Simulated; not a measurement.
# B₂H (quartet): one geometry, many settings at angle B2–B1–H3 = 122.9°

What do other methods and options give for B₂H (quartet) at this geometry, and how long do they take?

Program: an electronic-structure code, Gaussian basis. Level of theory: the settings change from run to run. These are calculated values, not measurements.

9 further runs of the same task are left out: 1 for a mislabelled method, 6 that didn't finish, 2 set aside as unsound or not needed.

### 1 The geometry

The geometry derives from a PBE0/def2-TZVP stationary point (not a proven minimum). One angle is set to the value named; bond lengths are kept.

3 atoms, charge 0, spin multiplicity 4.

Atoms are counted from 1 here; the program's logs count them from 0.

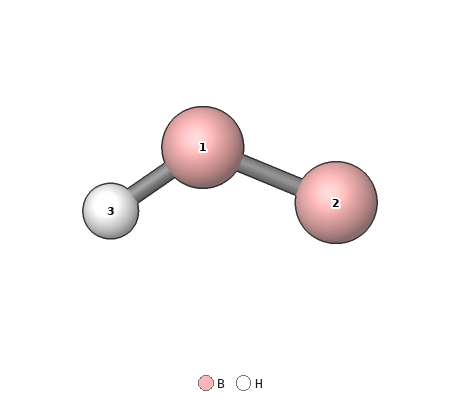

The structure; boron pink, hydrogen white; atoms are numbered from 1 in the order of the file.

### 2 MP2 on UHF/def2-mTZVP

in.yaml reads:

```yaml
crystal:
  periodic: [false, false, false]
  atoms:
    - {symbol: B, position_ang: [-0.372224, 0.000000, 0.591931]}
    - {symbol: B, position_ang: [0.354427, 0.000000, -0.743612]}
    - {symbol: H, position_ang: [0.190890, 0.000000, 1.626904]}
basis:
  gaussian: {orbitals: def2-mTZVP}
magnetization: {spin_polarized: true, initial_magnetization: 3}
hamiltonian: {pseudopotentials: {relativity: scalar}}
correlation: {method: mp2, electrons: all}
```

Started as:

```console
> dft run in.yaml --threads 1 --pin off --events-out ev --progress --plain --max-ram 2393MiB
```

Standard output:

```text
Functional definition: HF
  name "HF"
  cite "Fock, Z. Phys. 61, 126 (1930) doi:10.1007/BF01340294"
  parent pbe
  exchange = exact_x
  correlation = 0
387 factors; integrals over basis functions are off by at most 9.5e-4 eV
mean field evaluation 1: about -1353.4456 eV, gradient 9.6e0 eV
mean field evaluation 2: about -1353.4629 eV, gradient 9.6e0 eV
mean field evaluation 4: about -1354.7452 eV, gradient 1.8e0 eV
mean field evaluation 8: about -1354.8670 eV, gradient 2.3e-1 eV
mean field -1354.87122804 eV, -49.7905992658 hartree, gradient 1.7e-6 eV, S^2 3.765777; 0 other end points of the search recorded, 0 dependent functions left out
reference -1354.87122804 eV, -49.7905992658 hartree; 7, 4 occupied and 34, 37 virtual orbitals, 387 factors
second order -3.49184656 eV of doubles, -0.00000000 eV of singles
Total energy: -1358.36307460 eV, -49.9189222599 hartree
Relativity: scalar
```

Run time: 0.18 s. Hardware: 1 thread of Arm Neoverse V1, shared host.

From the report: ⟨S²⟩ of the determinant 3.766 (pure quartet: 3.75).

### 3 CCSDT on UHF/6-31G

in.yaml reads:

```yaml
crystal:
  periodic: [false, false, false]
  atoms:
    - {symbol: B, position_ang: [-0.372224, 0.000000, 0.591931]}
    - {symbol: B, position_ang: [0.354427, 0.000000, -0.743612]}
    - {symbol: H, position_ang: [0.190890, 0.000000, 1.626904]}
basis:
  gaussian: {orbitals: 6-31G, fitting: {mean_field: def2-universal-jkfit}}
magnetization: {spin_polarized: true, initial_magnetization: 3}
correlation: {method: ccsdt, electrons: all}
scf: {lower_state_search: off}
```

Same command.

Standard output:

```text
Functional definition: HF
  name "HF"
  cite "Fock, Z. Phys. 61, 126 (1930) doi:10.1007/BF01340294"
  parent pbe
  exchange = exact_x
  correlation = 0
these checks for a lower state are left out or cut short: stability, starts, cluster_reference, orbital_swaps, neighbouring_geometries, increment
168 factors; integrals over basis functions are off by at most 4.6e-2 eV
mean field evaluation 1: about -1352.4911 eV, gradient 8.4e0 eV
mean field evaluation 2: about -1353.4442 eV, gradient 3.6e0 eV
mean field evaluation 4: about -1353.7948 eV, gradient 8.5e-1 eV
mean field evaluation 8: about -1353.8336 eV, gradient 5.3e-6 eV
mean field -1353.83362840 eV, -49.7524681822 hartree, gradient 5.3e-6 eV, S^2 3.765164; 0 other end points of the search recorded, 0 dependent functions left out
reference -1353.83362840 eV, -49.7524681822 hartree; 7, 4 occupied and 13, 16 virtual orbitals, 168 factors
second order -1.77516242 eV of doubles, -0.00000000 eV of singles
cycle   1  -2.14225450 eV  change   -3.7e-1 eV  update   6.4e-2
cycle   2  -2.42527359 eV  change   -2.8e-1 eV  update   3.7e-2
cycle   3  -2.47171842 eV  change   -4.6e-2 eV  update   1.7e-2
cycle   4  -2.48028551 eV  change   -8.6e-3 eV  update   8.3e-3
cycle   5  -2.48136336 eV  change   -1.1e-3 eV  update   3.1e-3
cycle   6  -2.48063738 eV  change    7.3e-4 eV  update   1.2e-3
cycle   7  -2.48081045 eV  change   -1.7e-4 eV  update   4.7e-4
cycle   8  -2.48099728 eV  change   -1.9e-4 eV  update   2.2e-4
cycle   9  -2.48087036 eV  change    1.3e-4 eV  update   1.1e-4
cycle  10  -2.48086677 eV  change    3.6e-6 eV  update   4.3e-5
cycle  11  -2.48089011 eV  change   -2.3e-5 eV  update   2.1e-5
cycle  12  -2.48089684 eV  change   -6.7e-6 eV  update   1.0e-5
cycle  13  -2.48090113 eV  change   -4.3e-6 eV  update   5.4e-6
cycle  14  -2.48089808 eV  change    3.0e-6 eV  update   2.5e-6
cycle  15  -2.48089571 eV  change    2.4e-6 eV  update   1.2e-6
cycle  16  -2.48089480 eV  change    9.1e-7 eV  update   5.7e-7
Total energy: -1356.31452320 eV, -49.8436393845 hartree
Checks for a lower state left out: stability, starts, cluster_reference, orbital_swaps, neighbouring_geometries, increment
```

Run time: 1.3 s. Hardware: 1 thread of Arm Neoverse V1, shared host.

From the report: ⟨S²⟩ of the determinant 3.765 (pure quartet: 3.75); correlation -2.4809 eV; T1 0.028; largest double amplitude 0.10.

### 4 MRCISD+Q(relaxed)(3,8)/6-31G

in.yaml reads:

```yaml
crystal:
  periodic: [false, false, false]
  atoms:
    - {symbol: B, position_ang: [-0.372224, 0.000000, 0.591931]}
    - {symbol: B, position_ang: [0.354427, 0.000000, -0.743612]}
    - {symbol: H, position_ang: [0.190890, 0.000000, 1.626904]}
basis:
  gaussian: {orbitals: 6-31G}
magnetization: {spin_polarized: false, initial_magnetization: 3}
correlation: {method: fic_mrcisd_q_relaxed, electrons: outside_noble_gas, active_space: {window: {electrons: 3, orbitals: 8}, states: [{multiplicity: 4, weights: [0.5, 0.5]}], root: 0}}
```

The command is unchanged.

Standard output:

```text
Functional definition: HF
  name "HF"
  cite "Fock, Z. Phys. 61, 126 (1930) doi:10.1007/BF01340294"
  parent pbe
  exchange = exact_x
  correlation = 0
450 factors; integrals over basis functions are off by at most 2.3e-7 eV
mean field evaluation 1: about -1352.3472 eV, gradient 9.4e0 eV
mean field evaluation 2: about -1352.3531 eV, gradient 9.4e0 eV
mean field evaluation 4: about -1353.6771 eV, gradient 1.3e0 eV
mean field evaluation 8: about -1353.7407 eV, gradient 2.0e-1 eV
mean field -1353.74368734 eV, -49.7491629094 hartree, gradient 1.4e-6 eV, S^2 3.750000; 0 other end points of the search recorded, 0 dependent functions left out
reference -1353.74368734 eV, -49.7491629094 hartree; 7, 4 occupied and 13, 16 virtual orbitals, 450 factors
state -1354.09282158 eV, -49.7619933560 hartree
state -1351.18611770 eV, -49.6551739587 hartree
contracted CI cycle   1: correlation 0.00000000 eV, 0.0000000000 hartree, residual 9.41e0 eV
contracted CI cycle   2: correlation -1.90986445 eV, -0.0701862241 hartree, residual 2.00e0 eV
contracted CI cycle   3: correlation -2.01648765 eV, -0.0741045545 hartree, residual 8.91e-1 eV
contracted CI cycle   4: correlation -2.03994475 eV, -0.0749665868 hartree, residual 3.45e-1 eV
contracted CI cycle   5: correlation -2.04326514 eV, -0.0750886090 hartree, residual 1.31e-1 eV
contracted CI cycle   6: correlation -2.04378376 eV, -0.0751076677 hartree, residual 6.17e-2 eV
contracted CI cycle   7: correlation -2.04388603 eV, -0.0751114261 hartree, residual 2.39e-2 eV
contracted CI cycle   8: correlation -2.04390189 eV, -0.0751120092 hartree, residual 8.77e-3 eV
contracted CI cycle   9: correlation -2.04390397 eV, -0.0751120854 hartree, residual 3.35e-3 eV
contracted CI cycle  10: correlation -2.04390425 eV, -0.0751120958 hartree, residual 1.25e-3 eV
state -1354.09282158 eV, -49.7619933560 hartree; corrected -1356.27439558 eV, -49.8421647218 hartree
contracted CI cycle   1: correlation -0.00000000 eV, -0.0000000000 hartree, residual 8.82e0 eV
contracted CI cycle   2: correlation -1.61881435 eV, -0.0594903302 hartree, residual 1.59e0 eV
contracted CI cycle   3: correlation -1.69060209 eV, -0.0621284808 hartree, residual 4.83e-1 eV
contracted CI cycle   4: correlation -1.69689885 eV, -0.0623598824 hartree, residual 1.61e-1 eV
contracted CI cycle   5: correlation -1.69766420 eV, -0.0623880088 hartree, residual 5.58e-2 eV
contracted CI cycle   6: correlation -1.69775594 eV, -0.0623913801 hartree, residual 1.90e-2 eV
contracted CI cycle   7: correlation -1.69776662 eV, -0.0623917725 hartree, residual 7.35e-3 eV
contracted CI cycle   8: correlation -1.69776835 eV, -0.0623918360 hartree, residual 2.96e-3 eV
contracted CI cycle   9: correlation -1.69776866 eV, -0.0623918473 hartree, residual 1.41e-3 eV
contracted CI cycle  10: correlation -1.69776874 eV, -0.0623918504 hartree, residual 7.71e-4 eV
state -1351.18611770 eV, -49.6551739587 hartree; corrected -1352.96409543 eV, -49.7205134349 hartree
Total energy: -1356.27439558 eV, -49.8421647218 hartree
```

It took 2.3 s on 1 thread of Arm Neoverse V1, shared host.

From the report: 30 determinants; active occupations (of the averaged states) 1.00, 0.99, 0.51, 0.49, 0.01, 0.00, 0.00, 0.00.

### 5 CCSDT(Q)/B/6-31G

in.yaml reads:

```yaml
crystal:
  periodic: [false, false, false]
  atoms:
    - {symbol: B, position_ang: [-0.372224, 0.000000, 0.591931]}
    - {symbol: B, position_ang: [0.354427, 0.000000, -0.743612]}
    - {symbol: H, position_ang: [0.190890, 0.000000, 1.626904]}
basis:
  gaussian: {orbitals: 6-31G}
magnetization: {spin_polarized: false, initial_magnetization: 3}
hamiltonian: {xc: {name: PBE}}
correlation: {method: ccsdt_q_b, electrons: all}
scf: {omitted_lower_state_checks: [cluster_reference]}
```

Same command.

Standard output:

```text
Functional definition: PBE
  name "PBE"
  cite "Perdew, Burke & Ernzerhof, Phys. Rev. Lett. 77, 3865 (1996) doi:10.1103/PhysRevLett.77.3865"
  parent pbe
  parameter kappa = 0.804
  parameter beta = 0.06672455060314922
  exchange = pbe_x(kappa = kappa, mu = beta*pi^2/3)
  correlation = pbe_c(beta = beta)
these checks for a lower state are left out or cut short: cluster_reference
450 factors; integrals over basis functions are off by at most 2.3e-7 eV
mean field evaluation 1: about -1358.9317 eV, gradient 1.3e1 eV
mean field evaluation 2: about -1358.9208 eV, gradient 1.3e1 eV
mean field evaluation 4: about -1359.3974 eV, gradient 7.6e0 eV
mean field evaluation 8: about -1359.8093 eV, gradient 4.1e-2 eV
mean field evaluation 16: about -1359.8093 eV, gradient 8.9e-6 eV
mean field -1359.80932717 eV, -49.9720710615 hartree, gradient 8.9e-6 eV, S^2 3.750000; 0 other end points of the search recorded, 0 dependent functions left out
reference -1353.46305461 eV, -49.7388498467 hartree; 7, 4 occupied and 13, 16 virtual orbitals, 450 factors
second order -2.03793734 eV of doubles, -0.22194740 eV of singles
cycle   1  -2.59083422 eV  change   -3.3e-1 eV  update   5.7e-2
cycle   2  -2.80292318 eV  change   -2.1e-1 eV  update   2.7e-2
cycle   3  -2.84325755 eV  change   -4.0e-2 eV  update   1.2e-2
cycle   4  -2.84714757 eV  change   -3.9e-3 eV  update   5.4e-3
cycle   5  -2.85024609 eV  change   -3.1e-3 eV  update   2.0e-3
cycle   6  -2.85032184 eV  change   -7.6e-5 eV  update   9.6e-4
cycle   7  -2.85046552 eV  change   -1.4e-4 eV  update   3.7e-4
cycle   8  -2.85073207 eV  change   -2.7e-4 eV  update   1.6e-4
cycle   9  -2.85067318 eV  change    5.9e-5 eV  update   6.4e-5
cycle  10  -2.85065192 eV  change    2.1e-5 eV  update   3.0e-5
cycle  11  -2.85066017 eV  change   -8.2e-6 eV  update   1.5e-5
cycle  12  -2.85067169 eV  change   -1.2e-5 eV  update   7.5e-6
cycle  13  -2.85067570 eV  change   -4.0e-6 eV  update   3.1e-6
cycle  14  -2.85067465 eV  change    1.0e-6 eV  update   1.7e-6
cycle  15  -2.85067335 eV  change    1.3e-6 eV  update   7.9e-7
cycle  16  -2.85067318 eV  change    1.7e-7 eV  update   3.7e-7
perturbative correction -0.00523850 eV, -0.0001925114 hartree
Total energy: -1356.31896630 eV, -49.8438026654 hartree
Checks for a lower state left out: cluster_reference
```

Run time: 3.4 s. Hardware: 1 thread of Arm Neoverse V1, shared host.

From the report: correlation -2.8559 eV; T1 0.019; largest double amplitude 0.09. The orbitals are Kohn-Sham ones, so correlation energy and T1 don't compare with those on Hartree-Fock orbitals.

### 6 The runs in one table

| level | correlated | functions | energy (eV) | time |
| --- | --- | --- | --- | --- |
| MP2 on UHF/def2-mTZVP (relativity set) | all | 41 | -1358.3631 | 0.18 s |
| CCSDT on UHF/6-31G | all | 20 | -1356.3145 | 1.3 s |
| MRCISD+Q(relaxed)(3,8)/6-31G (lowest root of an average) | outside noble gas | 20 | -1356.2744 | 2.3 s |
| CCSDT(Q)/B/6-31G (on PBE orbitals) | all | 20 | -1356.3190 | 3.4 s |

### 7 What came out

| quantity | value |
| --- | --- |
| runs | 4 |
| quickest | MP2 on UHF/def2-mTZVP (relativity set), 0.18 s |
| slowest | CCSDT(Q)/B/6-31G (on PBE orbitals), 3.4 s |

What this shows: Total energies in different bases, with other cores or another treatment of relativity can't be set against each other. CCSDT(Q)/B/6-31G (on PBE orbitals) took 19 times as long as MP2 on UHF/def2-mTZVP (relativity set); the jobs differ in more than the method.
